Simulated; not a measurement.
Run report: CH5NSi, single-point calculation

CH5NSi, computed with RKS wB97M-V/def2-TZVPP.

The geometry comes from this level: PBE0-D4/def2-TZVP.

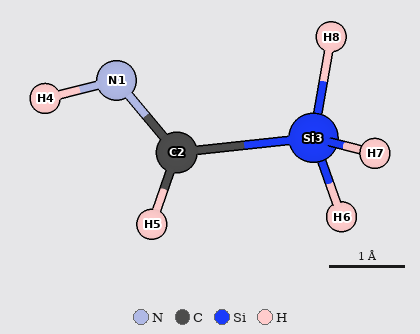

**Figure 1.** The structure as given in the input (ball-and-stick view, seen at a tilt; atoms are numbered from 1 in the order of the input). Bond lengths as drawn: C–H 1.10 Å, C–N 1.27 Å, C–Si 1.89 Å, H–N 1.02 Å and H–Si 1.48 to 1.49 Å.

**Summary**

```csv
quantity,value
outcome,converged
total energy,−10484.4245 eV
SCF solution under orbital rotations,stable
hardware,"2 threads of Arm Neoverse V2, 23 GiB of memory available, shared host"
wall time,5.5 s (CPU time 10 s)
peak memory,0.4 GiB
```

**The input**
```yaml
crystal:
  periodic: [false, false, false]
  atoms:
    - {symbol: N, position_ang: [-1.417588, -0.066486, -0.958355]}
    - {symbol: C, position_ang: [-0.353303, 0.472153, -0.524070]}
    - {symbol: Si, position_ang: [0.703289, -0.437304, 0.750245]}
    - {symbol: H, position_ang: [-1.890013, 0.531615, -1.640455]}
    - {symbol: H, position_ang: [-0.018305, 1.464110, -0.867931]}
    - {symbol: H, position_ang: [0.825360, 0.408991, 1.968038]}
    - {symbol: H, position_ang: [2.069192, -0.632825, 0.193342]}
    - {symbol: H, position_ang: [0.081366, -1.740254, 1.079184]}
basis:
  gaussian: {orbitals: def2-TZVPP}
hamiltonian: {xc: {name: wB97M-V}}
```

Run as:
```bash
dft run in.yaml --threads 2 --pin off --events-out ev --progress --plain --max-ram 4352MiB
```

**Output**
```
Functional definition: wB97M-V
  name "wB97M-V"
  cite "Mardirossian & Head-Gordon, J. Chem. Phys. 144, 214110 (2016) doi:10.1063/1.4952647"
  cite "Becke, J. Chem. Phys. 107, 8554 (1997) doi:10.1063/1.475007"
  cite "Vydrov & Van Voorhis, J. Chem. Phys. 133, 244103 (2010) doi:10.1063/1.3521275"
  # Of w^i u^j: cxij and so on, Table III.
  parameter omega = 0.3/bohr
  parameter cx = 0.15
  parameter cx01 = 1.007
  parameter cx10 = 0.259
  parameter css00 = 0.443
  parameter css04 = -1.437
  parameter css10 = -4.535
  parameter css20 = -3.390
  parameter css43 = 4.278
  parameter cos00 = 1.000
  parameter cos10 = 1.358
  parameter cos20 = 2.924
  parameter cos21 = -8.812
  parameter cos60 = -1.390
  parameter cos61 = 9.142
  parameter b = 6.0
  parameter c = 0.01
  gx(w, u) = 1 - cx + cx01*u + cx10*w
  gss(w, u) = css00 + css04*u^4 + css10*w + css20*w^2 + css43*w^4*u^3
  gos(w, u) = cos00 + cos10*w + (cos20 + cos21*u)*w^2 + (cos60 + cos61*u)*w^6
  exchange = spin_sum(e_x_unif_sr(omega)*gx(b97_w, b97_u_x)) + cx*exact_x_sr(omega) + exact_x_lr(omega)
  correlation = spin_sum(e_c_pw_mod_same_spin*gss(b97_w, b97_u_same))
      + integral(e_c_pw_mod_opposite_spin*gos(b97_w_opposite, b97_u_opposite)) + vv10(b, c)
921 factors; their error is unknown
226 factors; integrals over basis functions are off by at most 1.3e-5 eV
mean field evaluation 1: about -10481.1528 eV, gradient 3.9e1 eV
mean field evaluation 2: about -10481.2588 eV, gradient 4.0e1 eV
mean field evaluation 4: about -10484.4056 eV, gradient 2.2e0 eV
mean field evaluation 8: about -10484.4249 eV, gradient 7.8e-2 eV
mean field evaluation 16: about -10484.4245 eV, gradient 1.5e-5 eV
mean field -10484.42449294 eV, -385.2954935175 hartree, gradient 1.5e-5 eV, S^2 0.000000; 0 other end points of the search recorded, 0 dependent functions left out
reference -10484.42454042 eV, -385.2954952623 hartree; 16, 16 occupied and 158, 158 virtual orbitals, 921 factors
Total energy: -10484.42454042 eV, -385.2954952623 hartree
```
